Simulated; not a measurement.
# C₆H₁₄O₂Si: a spread of methods and bases

How do the results and run time of C₆H₁₄O₂Si respond when the settings are drawn wide?

Method: the settings change from run to run; program: unnamed code, Gaussian basis.

### Step 1. The relaxed structure

The geometry comes from an earlier relaxation with PBE0-D4 in a triple-zeta def2 set; it is a stationary point, not always the lowest conformer.

SMILES `CC(C)O[Si]OC(C)C`, 23 atoms, charge 0, spin multiplicity 1.

Atoms are counted from 1 here; the program's logs count them from 0.

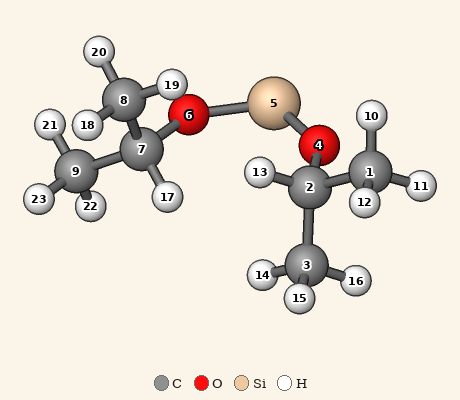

The structure; carbon grey, oxygen red, silicon light orange, hydrogen white; atoms are numbered from 1 in the order of the file.

As a file:

```xyz
23

C     0.57454   -2.34243   -1.97851
C    -0.04929   -1.15009   -1.28523
C    -1.56318   -1.18870   -1.32694
O     0.41121    0.02769   -1.92890
Si    0.79924    1.59171   -1.61480
O     0.54997    1.89274   -0.02024
C     0.09847    1.26322    1.16862
C     1.27628    0.63588    1.88579
C    -0.60266    2.30257    2.01693
H     1.66349   -2.28170   -1.94065
H     0.26900   -2.36962   -3.02700
H     0.26176   -3.27341   -1.49976
H     0.28220   -1.13850   -0.23981
H    -1.99147   -0.32018   -0.82141
H    -1.93942   -2.09081   -0.83868
H    -1.90900   -1.18474   -2.36323
H    -0.62251    0.47956    0.90597
H     0.95087    0.14757    2.80743
H     1.76643   -0.11017    1.25612
H     2.01120    1.40316    2.14008
H     0.09264    3.10237    2.28209
H    -1.43881    2.74275    1.47102
H    -0.98586    1.85431    2.93670
```

### Step 2. wB97X/def2-mTZVPP

This run has charge +1, multiplicity 2.

File in.yaml:

```yaml
crystal:
  periodic: [false, false, false]
  atoms:
    - {symbol: C, position_ang: [0.574539, -2.342426, -1.978508]}
    - {symbol: C, position_ang: [-0.049285, -1.150094, -1.285230]}
    - {symbol: C, position_ang: [-1.563180, -1.188697, -1.326944]}
    - {symbol: O, position_ang: [0.411212, 0.027690, -1.928899]}
    - {symbol: Si, position_ang: [0.799236, 1.591707, -1.614796]}
    - {symbol: O, position_ang: [0.549970, 1.892737, -0.020245]}
    - {symbol: C, position_ang: [0.098471, 1.263223, 1.168620]}
    - {symbol: C, position_ang: [1.276277, 0.635880, 1.885785]}
    - {symbol: C, position_ang: [-0.602657, 2.302573, 2.016933]}
    - {symbol: H, position_ang: [1.663489, -2.281700, -1.940647]}
    - {symbol: H, position_ang: [0.268996, -2.369621, -3.027000]}
    - {symbol: H, position_ang: [0.261760, -3.273408, -1.499759]}
    - {symbol: H, position_ang: [0.282204, -1.138497, -0.239808]}
    - {symbol: H, position_ang: [-1.991470, -0.320181, -0.821413]}
    - {symbol: H, position_ang: [-1.939420, -2.090805, -0.838676]}
    - {symbol: H, position_ang: [-1.909004, -1.184737, -2.363233]}
    - {symbol: H, position_ang: [-0.622506, 0.479558, 0.905975]}
    - {symbol: H, position_ang: [0.950873, 0.147572, 2.807430]}
    - {symbol: H, position_ang: [1.766432, -0.110171, 1.256122]}
    - {symbol: H, position_ang: [2.011198, 1.403164, 2.140080]}
    - {symbol: H, position_ang: [0.092639, 3.102374, 2.282093]}
    - {symbol: H, position_ang: [-1.438813, 2.742754, 1.471021]}
    - {symbol: H, position_ang: [-0.985861, 1.854305, 2.936700]}
basis:
  gaussian: {orbitals: def2-mTZVPP}
total_charge: 1
magnetization: {spin_polarized: true, initial_magnetization: 1}
hamiltonian: {xc: {name: wB97X}}
```

Launch:

```bash
$ dft run in.yaml --threads 4 --pin off --events-out ev --progress --plain --max-ram 66560MiB --backend cpu
```

The log of the run:

```text
Functional definition: wB97X
  name "wB97X"
  cite "Chai & Head-Gordon, J. Chem. Phys. 128, 084106 (2008) doi:10.1063/1.2834918"
  cite "Becke, J. Chem. Phys. 107, 8554 (1997) doi:10.1063/1.475007"
  parameter omega = 0.3/bohr
  parameter cx = 0.157706
  parameter cx1 = 0.726479
  parameter cx2 = 1.04760
  parameter cx3 = -5.70635
  parameter cx4 = 13.2794
  parameter css1 = -4.33879
  parameter css2 = 18.2308
  parameter css3 = -31.7430
  parameter css4 = 17.2901
  parameter cos1 = 2.37031
  parameter cos2 = -11.3995
  parameter cos3 = 6.58405
  parameter cos4 = -3.78132
  # The coefficients of nought are those of the uniform gas.
  exchange = spin_sum(e_x_unif_sr(omega)*poly(b97_u_x, 1 - cx, cx1, cx2, cx3, cx4)) + cx*exact_x_sr(omega)
      + exact_x_lr(omega)
  correlation = spin_sum(e_c_pw_same_spin*poly(b97_u_same, 1, css1, css2, css3, css4))
      + integral(e_c_pw_opposite_spin*poly(b97_u_opposite, 1, cos1, cos2, cos3, cos4))
2462 factors; their error is unknown
620 factors; integrals over basis functions are off by at most 5.5e-6 eV
mean field evaluation 1: about -18398.3161 eV, gradient 6.6e1 eV
mean field evaluation 2: about -18380.8776 eV, gradient 9.3e1 eV
mean field evaluation 4: about -18415.8583 eV, gradient 4.1e0 eV
mean field evaluation 8: about -18415.9984 eV, gradient 1.8e-1 eV
mean field evaluation 16: about -18415.9999 eV, gradient 5.2e-3 eV
mean field evaluation 32: about -18415.8527 eV, gradient 2.9e0 eV
mean field -18415.99991221 eV, -676.7755139608 hartree, gradient 3.2e-5 eV, S^2 0.752759; 4 other end points of the search recorded, 0 dependent functions left out
reference -18415.99987404 eV, -676.7755125578 hartree; 40, 39 occupied and 219, 220 virtual orbitals, 2462 factors
Total energy: -18415.99987404 eV, -676.7755125578 hartree
```

Run time: 41 s. Hardware: 4 threads of AMD EPYC 7R13, shared host; peak memory 2 GiB.

⟨S²⟩ 0.753.

### Step 3. wPBEh/def2-SVP

Edit in.yaml of step 2 so:

```diff
@@ -27,5 +27,4 @@
 basis:
-  gaussian: {orbitals: def2-mTZVPP}
-total_charge: 1
-magnetization: {spin_polarized: true, initial_magnetization: 1}
-hamiltonian: {xc: {name: wB97X}}
+  gaussian: {orbitals: def2-SVP}
+hamiltonian: {xc: {name: wPBEh}}
+output: {forces: true}
```

The command is unchanged.

The log of the run, cut to the lines that bear on the results:

```text
Functional definition: wPBEh
  name "wPBEh"
  cite "Heyd, Scuseria & Ernzerhof, J. Chem. Phys. 118, 8207 (2003) doi:10.1063/1.1564060"
  cite "Krukau, Vydrov, Izmaylov & Scuseria, J. Chem. Phys. 125, 224106 (2006) doi:10.1063/1.2404663"
  cite "Heyd & Scuseria, J. Chem. Phys. 120, 7274 (2004) doi:10.1063/1.1668634"
  cite "Ernzerhof & Perdew, J. Chem. Phys. 109, 3313 (1998) doi:10.1063/1.476928"
  cite "Perdew, Burke & Ernzerhof, Phys. Rev. Lett. 77, 3865 (1996) doi:10.1103/PhysRevLett.77.3865"
  parent pbe
[...]
2020 factors; integrals over basis functions are off by at most 1.5e-3 eV
166 factors; integrals over basis functions are off by at most 2.4e-7 eV
[...]
mean field -18399.21459027 eV, -676.1586647569 hartree, gradient 4.1e-5 eV, S^2 0.000000; 0 other end points of the search recorded, 0 dependent functions left out
[...]
Atom 13 at    -1.991470    -0.320181    -0.821413 Å, force    -0.124219     0.223979     0.129697 eV/Å
Atom 14 at    -1.939420    -2.090805    -0.838676 Å, force    -0.121963    -0.225723     0.124405 eV/Å
Atom 15 at    -1.909004    -1.184737    -2.363233 Å, force    -0.096477     0.009632    -0.267941 eV/Å
Atom 16 at    -0.622506     0.479558     0.905975 Å, force    -0.194517    -0.216032    -0.044575 eV/Å
Atom 17 at     0.950873     0.147572     2.807430 Å, force    -0.060810    -0.136461     0.242834 eV/Å
Atom 18 at     1.766432    -0.110171     1.256122 Å, force     0.137398    -0.197821    -0.156082 eV/Å
Atom 19 at     2.011198     1.403164     2.140080 Å, force     0.199355     0.194259     0.061289 eV/Å
Atom 20 at     0.092639     3.102374     2.282093 Å, force     0.174153     0.215387     0.060985 eV/Å
Atom 21 at    -1.438813     2.742754     1.471021 Å, force    -0.215226     0.125812    -0.143758 eV/Å
Atom 22 at    -0.985861     1.854305     2.936700 Å, force    -0.109260    -0.096462     0.242457 eV/Å
Dipole moment:    -0.231854    -0.459457     0.465885 e Å
```

Wall time 4.9 s (4 threads of AMD EPYC 7R13, shared host).

Largest force 1.179 eV/Å, dipole 3.33 D.

### Step 4. r2SCAN/STO-3G

Options: D3(BJ) dispersion.

Edit in.yaml of step 3 so:

```diff
@@ -27,4 +27,4 @@
 basis:
-  gaussian: {orbitals: def2-SVP}
-hamiltonian: {xc: {name: wPBEh}}
+  gaussian: {orbitals: STO-3G}
+hamiltonian: {xc: {name: r2SCAN}, dispersion: d3bj}
 output: {forces: true}
```

Launched as before.

The log of the run, cut to the lines that bear on the results:

```text
Warning: the engine holds no damping parameters fitted to this dispersion correction and functional, so the run takes those fitted to r2scan beside the three-body term, which d3bj leaves out (hamiltonian.dispersion, under Limitations)
Functional definition: r2SCAN
  name "r2SCAN"
  cite "Furness, Kaplan, Ning, Perdew & Sun, J. Phys. Chem. Lett. 11, 8208 (2020) doi:10.1021/acs.jpclett.0c02405"
  cite "Furness, Kaplan, Ning, Perdew & Sun, J. Phys. Chem. Lett. 11, 9248 (2020) doi:10.1021/acs.jpclett.0c03077"
  parent r2scan
[...]
880 factors; integrals over basis functions are off by at most 4.0e-5 eV
[...]
mean field -18192.38774383 eV, -668.5579183424 hartree, gradient 3.7e-5 eV, S^2 0.000000; 0 other end points of the search recorded, 0 dependent functions left out
[...]
reference -18192.38775299 eV, -668.5579186792 hartree; 40, 40 occupied and 23, 23 virtual orbitals, 880 factors
Total energy: -18192.57592320 eV, -668.5648338069 hartree
[...]
Atom 12 at     0.282204    -1.138497    -0.239808 Å, force     0.084534    -0.348054     0.898567 eV/Å
Atom 13 at    -1.991470    -0.320181    -0.821413 Å, force    -0.088953     0.226841     0.148405 eV/Å
Atom 14 at    -1.939420    -2.090805    -0.838676 Å, force    -0.138675    -0.229828     0.111857 eV/Å
Atom 15 at    -1.909004    -1.184737    -2.363233 Å, force    -0.092601    -0.018327    -0.248266 eV/Å
Atom 16 at    -0.622506     0.479558     0.905975 Å, force    -0.622363    -0.717901     0.182163 eV/Å
Atom 17 at     0.950873     0.147572     2.807430 Å, force    -0.044022    -0.132188     0.255220 eV/Å
Atom 18 at     1.766432    -0.110171     1.256122 Å, force     0.102871    -0.199194    -0.176277 eV/Å
Atom 19 at     2.011198     1.403164     2.140080 Å, force     0.175177     0.181971     0.082438 eV/Å
Atom 20 at     0.092639     3.102374     2.282093 Å, force     0.156395     0.190910     0.077554 eV/Å
Atom 21 at    -1.438813     2.742754     1.471021 Å, force    -0.234139     0.106850    -0.161879 eV/Å
Atom 22 at    -0.985861     1.854305     2.936700 Å, force    -0.108187    -0.090010     0.249555 eV/Å
Dipole moment:    -0.139440    -0.276323     0.280191 e Å
```

It took 2.2 s on 4 threads of AMD EPYC 7R13, shared host.

Largest force 1.516 eV/Å, dipole 2.01 D.

### Step 5. BHLYP/cc-pVDZ

Options: a grid of angular degree 23.

Edit in.yaml of step 4 so:

```diff
@@ -27,4 +27,4 @@
 basis:
-  gaussian: {orbitals: STO-3G}
-hamiltonian: {xc: {name: r2SCAN}, dispersion: d3bj}
+  gaussian: {orbitals: cc-pVDZ, final_grid: {core_spheres: 8, valence_spheres: 7, degree: 23}}
+hamiltonian: {xc: {name: BHLYP}}
 output: {forces: true}
```

The command is unchanged.

The log of the run, cut to the lines that bear on the results:

```text
Functional definition: BHLYP
  name "BHLYP"
  cite "Becke, J. Chem. Phys. 98, 1372 (1993) doi:10.1063/1.464304"
  cite "Becke, Phys. Rev. A 38, 3098 (1988) doi:10.1103/PhysRevA.38.3098"
  cite "Lee, Yang & Parr, Phys. Rev. B 37, 785 (1988) doi:10.1103/PhysRevB.37.785"
[...]
1825 factors; integrals over basis functions are off by at most 1.3e-3 eV
[...]
mean field -18417.78854658 eV, -676.8412450612 hartree, gradient 4.4e-5 eV, S^2 0.000000; 0 other end points of the search recorded, 0 dependent functions left out
[...]
reference -18417.78885457 eV, -676.8412563796 hartree; 40, 40 occupied and 160, 160 virtual orbitals, 1825 factors
Total energy: -18417.78885457 eV, -676.8412563796 hartree
Atom 0 at     0.574539    -2.342426    -1.978508 Å, force    -0.006040     0.022870    -0.005561 eV/Å
[...]
Atom 13 at    -1.991470    -0.320181    -0.821413 Å, force    -0.025573     0.029144     0.016138 eV/Å
Atom 14 at    -1.939420    -2.090805    -0.838676 Å, force    -0.032894    -0.038017     0.026002 eV/Å
Atom 15 at    -1.909004    -1.184737    -2.363233 Å, force    -0.027124     0.007018    -0.042506 eV/Å
Atom 16 at    -0.622506     0.479558     0.905975 Å, force     0.015143     0.023147     0.019325 eV/Å
Atom 17 at     0.950873     0.147572     2.807430 Å, force    -0.002911    -0.032929     0.045908 eV/Å
Atom 18 at     1.766432    -0.110171     1.256122 Å, force     0.025500    -0.029179    -0.015983 eV/Å
Atom 19 at     2.011198     1.403164     2.140080 Å, force     0.043272     0.024957     0.010155 eV/Å
Atom 20 at     0.092639     3.102374     2.282093 Å, force     0.019725     0.043722     0.005095 eV/Å
Atom 21 at    -1.438813     2.742754     1.471021 Å, force    -0.027873     0.021206    -0.027326 eV/Å
Atom 22 at    -0.985861     1.854305     2.936700 Å, force    -0.021997    -0.015253     0.041774 eV/Å
Dipole moment:    -0.218937    -0.433858     0.439930 e Å
```

Wall time 4 s (4 threads of AMD EPYC 7R13, shared host).

Largest force 1.369 eV/Å, dipole 3.15 D.

### Step 6. rPW86-PBE/def2-mTZVPP

This run has atoms shaken by 0.08 Å, finite nuclei, D4 dispersion.

File in.yaml:

```yaml
crystal:
  periodic: [false, false, false]
  atoms:
    - {symbol: C, position_ang: [0.683249, -2.337544, -2.028066]}
    - {symbol: C, position_ang: [-0.109417, -1.045094, -1.295321]}
    - {symbol: C, position_ang: [-1.521697, -1.221864, -1.314259]}
    - {symbol: O, position_ang: [0.225439, 0.018522, -1.960937]}
    - {symbol: Si, position_ang: [0.847175, 1.550749, -1.626783]}
    - {symbol: O, position_ang: [0.599771, 1.914613, -0.086305]}
    - {symbol: C, position_ang: [0.294974, 1.265147, 1.007937]}
    - {symbol: C, position_ang: [1.419286, 0.732807, 1.808211]}
    - {symbol: C, position_ang: [-0.618112, 2.306294, 2.012140]}
    - {symbol: H, position_ang: [1.780662, -2.162326, -1.942710]}
    - {symbol: H, position_ang: [0.233207, -2.441984, -3.083413]}
    - {symbol: H, position_ang: [0.292295, -3.390566, -1.623013]}
    - {symbol: H, position_ang: [0.250307, -1.015270, -0.207029]}
    - {symbol: H, position_ang: [-1.978174, -0.228810, -0.761624]}
    - {symbol: H, position_ang: [-1.962774, -2.162945, -0.865419]}
    - {symbol: H, position_ang: [-1.805270, -1.199869, -2.200788]}
    - {symbol: H, position_ang: [-0.513073, 0.406551, 0.904183]}
    - {symbol: H, position_ang: [0.839285, 0.128435, 2.946819]}
    - {symbol: H, position_ang: [1.720363, -0.131912, 1.278519]}
    - {symbol: H, position_ang: [2.086434, 1.350671, 2.098569]}
    - {symbol: H, position_ang: [0.186602, 3.137961, 2.290381]}
    - {symbol: H, position_ang: [-1.433268, 2.776322, 1.500946]}
    - {symbol: H, position_ang: [-0.863999, 1.938541, 2.946253]}
basis:
  gaussian: {orbitals: def2-mTZVPP, nuclear_model: gaussian}
hamiltonian: {xc: {name: rPW86-PBE}, dispersion: d4}
output: {forces: true}
```

Launched as before.

The log of the run, cut to the lines that bear on the results:

```text
Functional definition: rPW86-PBE
  name "rPW86-PBE"
  cite "Murray, Lee & Langreth, J. Chem. Theory Comput. 5, 2754 (2009) doi:10.1021/ct900365q"
  cite "Perdew, Burke & Ernzerhof, Phys. Rev. Lett. 77, 3865 (1996) doi:10.1103/PhysRevLett.77.3865"
  parent pbe
[...]
2462 factors; their error is unknown
[...]
mean field -18453.64036044 eV, -678.1587749195 hartree, gradient 4.1e-5 eV, S^2 0.000000; 0 other end points of the search recorded, 0 dependent functions left out
[...]
reference -18453.64049909 eV, -678.1587800147 hartree; 40, 40 occupied and 219, 219 virtual orbitals, 2462 factors
Total energy: -18454.31962248 eV, -678.1837373390 hartree
Atom 0 at     0.683249    -2.337544    -2.028066 Å, force    -2.641061    -0.944704     0.364681 eV/Å
Atom 1 at    -0.109417    -1.045094    -1.295321 Å, force     3.032599    -5.944723     2.981737 eV/Å
[...]
Atom 13 at    -1.978174    -0.228810    -0.761624 Å, force     0.544187    -2.304806    -1.084613 eV/Å
Atom 14 at    -1.962774    -2.162945    -0.865419 Å, force     0.689873     0.941414     0.006841 eV/Å
Atom 15 at    -1.805270    -1.199869    -2.200788 Å, force    -2.994808     0.379640    -8.335244 eV/Å
Atom 16 at    -0.513073     0.406551     0.904183 Å, force     1.514048     1.203296    -0.428619 eV/Å
Atom 17 at     0.839285     0.128435     2.946819 Å, force     1.695531     1.836498    -3.044302 eV/Å
Atom 18 at     1.720363    -0.131912     1.278519 Å, force     1.349209    -1.039735    -0.447043 eV/Å
Atom 19 at     2.086434     1.350671     2.098569 Å, force     4.893698     4.332431     1.961661 eV/Å
Atom 20 at     0.186602     3.137961     2.290381 Å, force    -1.576843    -1.110811    -0.671936 eV/Å
Atom 21 at    -1.433268     2.776322     1.500946 Å, force    -0.584342     0.185730    -0.456813 eV/Å
Atom 22 at    -0.863999     1.938541     2.946253 Å, force    -0.821536    -1.430784     1.789676 eV/Å
Dipole moment:    -0.096986    -0.281829     0.333315 e Å
```

Wall time 9.5 s (4 threads of AMD EPYC 7R13, shared host).

Largest force 9.309 eV/Å, dipole 2.15 D.

### Step 7. CAM-B3LYP/ANO-RCC-VTZP

Set apart from the defaults: atoms shaken by 0.03 Å, the search for lower states set to light.

File in.yaml:

```yaml
crystal:
  periodic: [false, false, false]
  atoms:
    - {symbol: C, position_ang: [0.581069, -2.419103, -1.968652]}
    - {symbol: C, position_ang: [-0.049386, -1.164499, -1.281724]}
    - {symbol: C, position_ang: [-1.529301, -1.190457, -1.370745]}
    - {symbol: O, position_ang: [0.402398, 0.055832, -1.907805]}
    - {symbol: Si, position_ang: [0.832071, 1.578644, -1.581583]}
    - {symbol: O, position_ang: [0.566415, 1.903163, -0.059782]}
    - {symbol: C, position_ang: [0.138686, 1.297617, 1.168336]}
    - {symbol: C, position_ang: [1.217641, 0.615310, 1.869546]}
    - {symbol: C, position_ang: [-0.606607, 2.324433, 1.971124]}
    - {symbol: H, position_ang: [1.632125, -2.280335, -2.057249]}
    - {symbol: H, position_ang: [0.290085, -2.391714, -3.032275]}
    - {symbol: H, position_ang: [0.248818, -3.216761, -1.526984]}
    - {symbol: H, position_ang: [0.328776, -1.138650, -0.242863]}
    - {symbol: H, position_ang: [-1.985593, -0.313073, -0.816143]}
    - {symbol: H, position_ang: [-1.932467, -2.138466, -0.852979]}
    - {symbol: H, position_ang: [-1.890771, -1.193577, -2.343060]}
    - {symbol: H, position_ang: [-0.613294, 0.414611, 0.950360]}
    - {symbol: H, position_ang: [0.914270, 0.158533, 2.867246]}
    - {symbol: H, position_ang: [1.772060, -0.085330, 1.223493]}
    - {symbol: H, position_ang: [2.014275, 1.367311, 2.147408]}
    - {symbol: H, position_ang: [0.098353, 3.041774, 2.340669]}
    - {symbol: H, position_ang: [-1.443636, 2.774342, 1.520735]}
    - {symbol: H, position_ang: [-0.993784, 1.830026, 2.928580]}
basis:
  gaussian: {orbitals: ANO-RCC-VTZP}
hamiltonian: {xc: {name: CAM-B3LYP}}
scf: {lower_state_search: light}
```

Launch:

```bash
$ dft run in.yaml --threads 4 --pin off --events-out ev --progress --plain --max-ram 66560MiB --backend cuda --devices 0, --max-vram 37GiB
```

The log of the run, cut to the lines that bear on the results:

```text
Functional definition: CAM-B3LYP
  name "CAM-B3LYP"
  cite "Yanai, Tew & Handy, Chem. Phys. Lett. 393, 51 (2004) doi:10.1016/j.cplett.2004.06.011"
  cite "Iikura, Tsuneda, Yanai & Hirao, J. Chem. Phys. 115, 3540 (2001) doi:10.1063/1.1383587"
  cite "Becke, Phys. Rev. A 38, 3098 (1988) doi:10.1103/PhysRevA.38.3098"
  cite "Lee, Yang & Parr, Phys. Rev. B 37, 785 (1988) doi:10.1103/PhysRevB.37.785"
  cite "Vosko, Wilk & Nusair, Can. J. Phys. 58, 1200 (1980) doi:10.1139/p80-159"
[...]
  # Exact exchange under (alpha + beta erf(omega r))/r, Becke's under what is left of 1/r.
[...]
2872 factors; their error is unknown
949 factors; integrals over basis functions are off by at most 8.1e-6 eV
[...]
mean field -18444.94405825 eV, -677.8391917086 hartree, gradient 6.1e-5 eV, S^2 0.000000; 0 other end points of the search recorded, 0 dependent functions left out
reference -18444.94425844 eV, -677.8391990653 hartree; 40, 40 occupied and 430, 430 virtual orbitals, 2872 factors
Total energy: -18444.94425844 eV, -677.8391990653 hartree
Relativity: scalar
```

Run time: 13 s. Hardware: 1 × H100 (card shared with other runs) with 4 threads of AMD EPYC 7R13, shared host; peak host memory 1.5 GiB.

(Part 1 of 2 ends here.)
